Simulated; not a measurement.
# CHSi (quartet): correlated methods under varied settings at distance Si1–H3 = 3.335 Å

What do other methods and options give for CHSi (quartet) at this geometry, and how long do they take?

Computed with an electronic-structure code, Gaussian basis. Level: the settings change from run to run.

14 further runs of the same task are left out: 2 for a mislabelled method, 7 that didn't finish, 5 set aside as unsound or not needed.

## (1) The system

The geometry derives from a PBE0/def2-TZVP stationary point (not a proven minimum). One bond is set to the value named and the two fragments are kept rigid.

3 atoms, charge 0, spin multiplicity 4.

Atoms are counted from 1 here; the program's logs count them from 0.

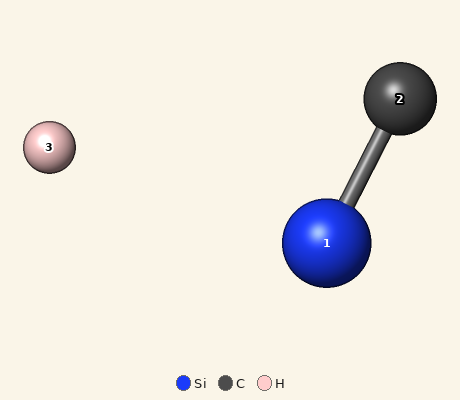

The structure; silicon blue, carbon dark grey, hydrogen pink; atoms are numbered from 1 in the order of the file.

## (2) MP2 on ROHF/STO-3G

in.yaml

```yaml
crystal:
  periodic: [false, false, false]
  atoms:
    - {symbol: Si, position_ang: [0.000000, -0.126318, 0.517390]}
    - {symbol: C, position_ang: [0.000000, 0.033135, -1.315595]}
    - {symbol: H, position_ang: [0.000000, 3.124934, 1.260074]}
basis:
  gaussian: {orbitals: STO-3G}
magnetization: {spin_polarized: false, initial_magnetization: 3}
hamiltonian: {pseudopotentials: {relativity: none}}
correlation: {method: mp2, electrons: valence}
```

On the command line:

```
$ dft run in.yaml --threads 1 --pin off --events-out ev --progress --plain --max-ram 2393MiB
```

The log of the run:

```text
Functional definition: HF
  name "HF"
  cite "Fock, Z. Phys. 61, 126 (1930) doi:10.1007/BF01340294"
  parent pbe
  exchange = exact_x
  correlation = 0
169 factors; integrals over basis functions are off by at most 2.5e-5 eV
mean field evaluation 1: about -8786.7442 eV, gradient 7.4e0 eV
mean field evaluation 2: about -8786.7570 eV, gradient 7.4e0 eV
mean field evaluation 4: about -8793.1876 eV, gradient 1.1e1 eV
mean field evaluation 8: about -8794.6533 eV, gradient 5.8e-1 eV
mean field evaluation 16: about -8794.7418 eV, gradient 2.6e-1 eV
mean field evaluation 32: about -8794.4746 eV, gradient 1.5e-4 eV
mean field evaluation 64: about -8793.5460 eV, gradient 4.4e0 eV
mean field evaluation 96: about -8794.7317 eV, gradient 1.5e-6 eV
mean field evaluation 128: about -8794.7429 eV, gradient 3.3e-2 eV
mean field evaluation 160: about -8794.7456 eV, gradient 4.2e-1 eV
mean field evaluation 192: about -8793.2223 eV, gradient 6.6e0 eV
mean field evaluation 224: about -8794.4292 eV, gradient 5.7e0 eV
mean field evaluation 256: about -8794.6406 eV, gradient 9.9e-2 eV
mean field evaluation 288: about -8794.7436 eV, gradient 2.7e-2 eV
mean field -8794.74736451 eV, -323.2010043518 hartree, gradient 2.6e-6 eV, S^2 3.750000; 18 other end points of the search recorded, 0 dependent functions left out
unrestricted determinant -8796.27088420 eV, -323.2569926679 hartree, S^2 4.5174
6 core orbitals not correlated: weight in the atoms' cores, before any rotation towards them, 1.000 or more for the frozen orbitals, at most 0.000 for the correlated occupied ones
reference -8794.74736451 eV, -323.2010043518 hartree; 6, 3 occupied and 3, 6 virtual orbitals, 169 factors
second order -1.60772489 eV of doubles, -0.01424289 eV of singles
Total energy: -8796.36933229 eV, -323.2606105683 hartree
```

Run time: 0.42 s. Hardware: 1 thread of AMD EPYC 9R14, shared host.

## (3) CCSD(T) on UHF/def2-SVP

in.yaml

```yaml
crystal:
  periodic: [false, false, false]
  atoms:
    - {symbol: Si, position_ang: [0.000000, -0.126318, 0.517390]}
    - {symbol: C, position_ang: [0.000000, 0.033135, -1.315595]}
    - {symbol: H, position_ang: [0.000000, 3.124934, 1.260074]}
basis:
  gaussian: {orbitals: def2-SVP}
magnetization: {spin_polarized: true, initial_magnetization: 3}
hamiltonian: {pseudopotentials: {relativity: none}}
correlation: {method: ccsd_t, electrons: valence, diis_vectors: 4}
accuracy: high
```

The command is unchanged.

The log of the run:

```text
Functional definition: HF
  name "HF"
  cite "Fock, Z. Phys. 61, 126 (1930) doi:10.1007/BF01340294"
  parent pbe
  exchange = exact_x
  correlation = 0
655 factors; integrals over basis functions are off by at most 3.8e-9 eV
mean field evaluation 1: about -8893.7172 eV, gradient 9.8e0 eV
mean field evaluation 2: about -8893.7557 eV, gradient 9.8e0 eV
mean field evaluation 4: about -8896.8115 eV, gradient 4.5e0 eV
mean field evaluation 8: about -8897.9884 eV, gradient 5.0e-1 eV
mean field evaluation 16: about -8898.0057 eV, gradient 5.6e-5 eV
mean field evaluation 32: about -8897.0122 eV, gradient 2.5e-4 eV
mean field evaluation 64: about -8898.0057 eV, gradient 2.7e-6 eV
mean field evaluation 96: about -8897.1887 eV, gradient 2.1e-1 eV
mean field evaluation 128: about -8897.9651 eV, gradient 3.5e-6 eV
mean field evaluation 160: about -8897.2326 eV, gradient 4.3e-1 eV
mean field evaluation 192: about -8895.8393 eV, gradient 7.9e0 eV
mean field evaluation 224: about -8896.8856 eV, gradient 3.0e0 eV
mean field evaluation 256: about -8897.1728 eV, gradient 6.5e-1 eV
mean field evaluation 288: about -8897.1660 eV, gradient 3.3e-1 eV
mean field evaluation 320: about -8892.4737 eV, gradient 1.2e1 eV
mean field evaluation 352: about -8896.9830 eV, gradient 3.1e-3 eV
mean field evaluation 384: about -8897.1975 eV, gradient 5.6e-3 eV
mean field evaluation 416: about -8897.9648 eV, gradient 5.5e-2 eV
mean field evaluation 448: about -8897.1724 eV, gradient 6.9e-3 eV
mean field evaluation 480: about -8895.6693 eV, gradient 1.5e-2 eV
mean field evaluation 512: about -8895.5448 eV, gradient 4.1e-1 eV
mean field evaluation 544: about -8893.1805 eV, gradient 7.8e0 eV
mean field evaluation 576: about -8896.3968 eV, gradient 3.5e0 eV
mean field evaluation 608: about -8895.3561 eV, gradient 3.2e0 eV
mean field evaluation 640: about -8894.0038 eV, gradient 7.7e0 eV
mean field evaluation 672: about -8893.9012 eV, gradient 3.9e-2 eV
mean field evaluation 704: about -8894.6991 eV, gradient 7.9e-2 eV
mean field evaluation 736: about -8894.3161 eV, gradient 1.1e1 eV
mean field evaluation 768: about -8897.9651 eV, gradient 1.1e-2 eV
mean field evaluation 800: about -8897.1326 eV, gradient 6.3e-4 eV
mean field evaluation 832: about -8897.1859 eV, gradient 7.3e-2 eV
mean field evaluation 864: about -8892.3997 eV, gradient 1.2e1 eV
mean field evaluation 896: about -8895.7780 eV, gradient 8.6e-1 eV
mean field evaluation 928: about -8896.9556 eV, gradient 7.4e-3 eV
mean field evaluation 960: about -8895.7704 eV, gradient 5.1e-1 eV
mean field evaluation 992: about -8893.2068 eV, gradient 1.4e0 eV
mean field evaluation 1024: about -8895.5931 eV, gradient 1.2e0 eV
mean field evaluation 1056: about -8893.8016 eV, gradient 7.3e0 eV
mean field evaluation 1088: about -8891.4569 eV, gradient 1.6e1 eV
mean field evaluation 1120: about -8897.1135 eV, gradient 2.3e-1 eV
mean field evaluation 1152: about -8897.2355 eV, gradient 2.0e-1 eV
mean field evaluation 1184: about -8897.2345 eV, gradient 1.4e-1 eV
mean field evaluation 1216: about -8896.9552 eV, gradient 3.5e-2 eV
mean field evaluation 1248: about -8897.1742 eV, gradient 9.7e-2 eV
mean field evaluation 1280: about -8897.0083 eV, gradient 3.2e-1 eV
mean field evaluation 1312: about -8895.6087 eV, gradient 9.6e-1 eV
mean field evaluation 1344: about -8897.2369 eV, gradient 4.6e-2 eV
mean field evaluation 1376: about -8892.3075 eV, gradient 8.1e0 eV
mean field evaluation 1408: about -8895.2292 eV, gradient 3.0e0 eV
mean field evaluation 1440: about -8894.7006 eV, gradient 1.2e-1 eV
mean field evaluation 1472: about -8893.6617 eV, gradient 1.5e0 eV
mean field evaluation 1504: about -8892.6373 eV, gradient 8.5e0 eV
mean field evaluation 1536: about -8897.9651 eV, gradient 9.3e-4 eV
mean field evaluation 1568: about -8895.3612 eV, gradient 1.7e-4 eV
mean field evaluation 1600: about -8897.0122 eV, gradient 2.3e-8 eV
mean field -8898.00568791 eV, -326.9956777459 hartree, gradient 3.5e-8 eV, S^2 4.413257; 32 other end points of the search recorded, 0 dependent functions left out
determinant -8898.00568791 eV, -326.9956777459 hartree, with singles and doubles -8902.49584897 eV, -327.1606881211 hartree
determinant -8897.96510710 eV, -326.9941864284 hartree, with singles and doubles -8902.46264911 eV, -327.1594680489 hartree
determinant -8897.23723701 eV, -326.9674376961 hartree, with singles and doubles -8902.16671682 eV, -327.1485927378 hartree
determinant -8897.19747687 eV, -326.9659765381 hartree, with singles and doubles -8902.15210225 eV, -327.1480556621 hartree
determinant -8897.19732187 eV, -326.9659708418 hartree, with singles and doubles -8902.17790501 eV, -327.1490038962 hartree
determinant -8897.17230141 eV, -326.9650513569 hartree, with singles and doubles -8902.09445935 eV, -327.1459373247 hartree
determinant -8897.15104866 eV, -326.9642703328 hartree, with singles and doubles -8902.29288930 eV, -327.1532294909 hartree
determinant -8897.13262634 eV, -326.9635933249 hartree, with singles and doubles -8902.27480770 eV, -327.1525650044 hartree
determinant -8897.01222857 eV, -326.9591687886 hartree, with singles and doubles -8900.97596693 eV, -327.1048334863 hartree
determinant -8896.98298003 eV, -326.9580939244 hartree, with singles and doubles -8902.44692821 eV, -327.1588903166 hartree
determinant -8896.95556296 eV, -326.9570863656 hartree, with singles and doubles -8900.88562248 eV, -327.1015133890 hartree
determinant -8895.86484670 eV, -326.9170032823 hartree, with singles and doubles -8899.87273043 eV, -327.0642902929 hartree
determinant -8895.66927624 eV, -326.9098162005 hartree, with singles and doubles -8899.93976217 eV, -327.0667536638 hartree
determinant -8895.61861979 eV, -326.9079546103 hartree, with singles and doubles -8899.81419600 eV, -327.0621391921 hartree
determinant -8895.56028778 eV, -326.9058109485 hartree, with singles and doubles -8899.83488601 eV, -327.0628995359 hartree
determinant -8894.69412220 eV, -326.8739799505 hartree, with singles and doubles -8899.01670909 eV, -327.0328320890 hartree
determinant -8894.59001309 eV, -326.8701540115 hartree, with singles and doubles -8898.91860515 eV, -327.0292268357 hartree
determinant -8898.00568791 eV, -326.9956777459 hartree, with singles and doubles -8902.51824817 eV, -327.1615112768 hartree
determinant -8897.96510710 eV, -326.9941864284 hartree, with singles and doubles -8902.48708102 eV, -327.1603659049 hartree
determinant -8897.23723701 eV, -326.9674376961 hartree, with singles and doubles -8902.36727605 eV, -327.1559631534 hartree
determinant -8897.19747687 eV, -326.9659765381 hartree, with singles and doubles -8902.07574116 eV, -327.1452494438 hartree
determinant -8897.19732187 eV, -326.9659708418 hartree, with singles and doubles -8902.39306943 eV, -327.1569110427 hartree
determinant -8897.17230141 eV, -326.9650513569 hartree, with singles and doubles -8902.09437644 eV, -327.1459342778 hartree
determinant -8897.15104866 eV, -326.9642703328 hartree, with singles and doubles -8902.45889905 eV, -327.1593302368 hartree
determinant -8897.13262634 eV, -326.9635933249 hartree, with singles and doubles -8902.46152254 eV, -327.1594266480 hartree
determinant -8896.98298003 eV, -326.9580939244 hartree, with singles and doubles -8902.45536706 eV, -327.1592004385 hartree
mean field evaluation 1632: about -8896.9830 eV, gradient 2.1e-8 eV
6 core orbitals not correlated: weight in the atoms' cores, before any rotation towards them, 1.000 or more for the frozen orbitals, at most 0.000 for the correlated occupied ones
reference -8896.98298005 eV, -326.9580939253 hartree; 6, 3 occupied and 25, 28 virtual orbitals, 655 factors
second order -4.22515997 eV of doubles, -0.00000000 eV of singles
cycle   1  -5.47237476 eV  change    1.2e-5 eV  update   6.6e-6
cycle   2  -5.47237278 eV  change    2.0e-6 eV  update   3.5e-6
cycle   3  -5.47237447 eV  change   -1.7e-6 eV  update   2.8e-6
cycle   4  -5.47237517 eV  change   -7.0e-7 eV  update   2.0e-6
cycle   5  -5.47237582 eV  change   -6.5e-7 eV  update   1.2e-6
cycle   6  -5.47237656 eV  change   -7.4e-7 eV  update   6.3e-7
cycle   7  -5.47237669 eV  change   -1.3e-7 eV  update   3.9e-7
cycle   8  -5.47237678 eV  change   -8.9e-8 eV  update   2.5e-7
cycle   9  -5.47237667 eV  change    1.1e-7 eV  update   1.7e-7
cycle  10  -5.47237664 eV  change    3.1e-8 eV  update   1.1e-7
cycle  11  -5.47237663 eV  change    4.6e-9 eV  update   7.5e-8
cycle  12  -5.47237665 eV  change   -1.8e-8 eV  update   5.0e-8
cycle  13  -5.47237536 eV  change    1.3e-6 eV  update   3.7e-7
cycle  14  -5.47237522 eV  change    1.4e-7 eV  update   1.9e-7
cycle  15  -5.47237476 eV  change    4.6e-7 eV  update   1.5e-7
cycle  16  -5.47237445 eV  change    3.1e-7 eV  update   1.0e-7
cycle  17  -5.47237434 eV  change    1.1e-7 eV  update   6.9e-8
cycle  18  -5.47237431 eV  change    2.6e-8 eV  update   4.2e-8
cycle  19  -5.47237432 eV  change   -1.4e-8 eV  update   2.6e-8
cycle  20  -5.47237431 eV  change    1.5e-8 eV  update   1.5e-8
cycle  21  -5.47237431 eV  change    2.6e-9 eV  update   9.0e-9
cycle  22  -5.47237430 eV  change    6.5e-9 eV  update   6.5e-9
cycle  23  -5.47237430 eV  change    3.1e-9 eV  update   4.4e-9
cycle  24  -5.47237430 eV  change   2.0e-10 eV  update   2.3e-9
cycle  25  -5.47237430 eV  change   2.1e-10 eV  update   1.0e-9
cycle  26  -5.47237430 eV  change  -6.2e-10 eV  update  6.4e-10
cycle  27  -5.47237430 eV  change  -2.6e-10 eV  update  3.3e-10
perturbative correction -0.34138052 eV, -0.0125455029 hartree
Total energy: -8902.79673487 eV, -327.1717454742 hartree
```

Wall time 12 s (1 thread of AMD EPYC 9R14, shared host).

From the report: ⟨S²⟩ of the determinant 3.921 (pure quartet: 3.75); correlation -5.8138 eV; T1 0.093; largest double amplitude 0.20.

## (4) CASSCF(5,9)/6-31G

in.yaml

```yaml
crystal:
  periodic: [false, false, false]
  atoms:
    - {symbol: Si, position_ang: [0.000000, -0.126318, 0.517390]}
    - {symbol: C, position_ang: [0.000000, 0.033135, -1.315595]}
    - {symbol: H, position_ang: [0.000000, 3.124934, 1.260074]}
basis:
  gaussian: {orbitals: 6-31G}
magnetization: {spin_polarized: false, initial_magnetization: 3}
correlation: {active_space: {window: {electrons: 5, orbitals: 9}, states: [{multiplicity: 4, weights: [1, 1, 0.5, 1]}, {multiplicity: 6, weights: [1]}]}}
```

Same command.

The log of the run:

```text
Functional definition: HF
  name "HF"
  cite "Fock, Z. Phys. 61, 126 (1930) doi:10.1007/BF01340294"
  parent pbe
  exchange = exact_x
  correlation = 0
508 factors; integrals over basis functions are off by at most 6.7e-8 eV
mean field evaluation 1: about -8896.1736 eV, gradient 8.7e0 eV
mean field evaluation 2: about -8896.1761 eV, gradient 8.7e0 eV
mean field evaluation 4: about -8898.5255 eV, gradient 4.6e0 eV
mean field evaluation 8: about -8899.1357 eV, gradient 8.7e-1 eV
mean field evaluation 16: about -8899.1936 eV, gradient 1.0e-5 eV
mean field evaluation 32: about -8899.1992 eV, gradient 2.1e-2 eV
mean field evaluation 64: about -8894.9261 eV, gradient 2.1e-6 eV
mean field evaluation 96: about -8896.8699 eV, gradient 1.6e0 eV
mean field evaluation 128: about -8899.2083 eV, gradient 1.1e-2 eV
mean field evaluation 160: about -8899.1936 eV, gradient 6.0e-5 eV
mean field evaluation 192: about -8899.1532 eV, gradient 5.7e-1 eV
mean field evaluation 224: about -8894.9261 eV, gradient 2.1e-6 eV
mean field -8899.20839245 eV, -327.0398763226 hartree, gradient 1.9e-6 eV, S^2 3.750000; 17 other end points of the search recorded, 0 dependent functions left out
reference -8899.20839245 eV, -327.0398763226 hartree; 12, 9 occupied and 12, 15 virtual orbitals, 508 factors
state -8901.12266892 eV, -327.1102246851 hartree
state -8901.11281755 eV, -327.1098626542 hartree
state -8900.36644527 eV, -327.0824339788 hartree
state -8899.51178613 eV, -327.0510258347 hartree
state -8899.42762735 eV, -327.0479330563 hartree
Total energy: -8900.30180502 eV, -327.0800584932 hartree
```

Wall time 14 s (1 thread of AMD EPYC 9R14, shared host).

From the report: 1,134 determinants; active occupations (of the averaged states) 1.16, 1.14, 1.10, 1.00, 0.30, 0.28, 0.01, 0.00, 0.00.

## (5) The runs in one table

```csv
level,correlated,functions,energy (eV),time
MP2 on ROHF/STO-3G,valence,15,-8796.3693,0.42 s
CCSD(T) on UHF/def2-SVP,valence,37,-8902.7967,12 s
"CASSCF(5,9)/6-31G (mean of several states)",,24,-8900.3018,14 s
```

## (6) Results

| quantity | value |
| --- | --- |
| runs | 3 |
| quickest | MP2 on ROHF/STO-3G, 0.42 s |
| slowest | CASSCF(5,9)/6-31G (mean of several states), 14 s |

Total energies in different bases, with other cores or another treatment of relativity can't be set against each other. CASSCF(5,9)/6-31G (mean of several states) took 32 times as long as MP2 on ROHF/STO-3G; the jobs differ in more than the method.
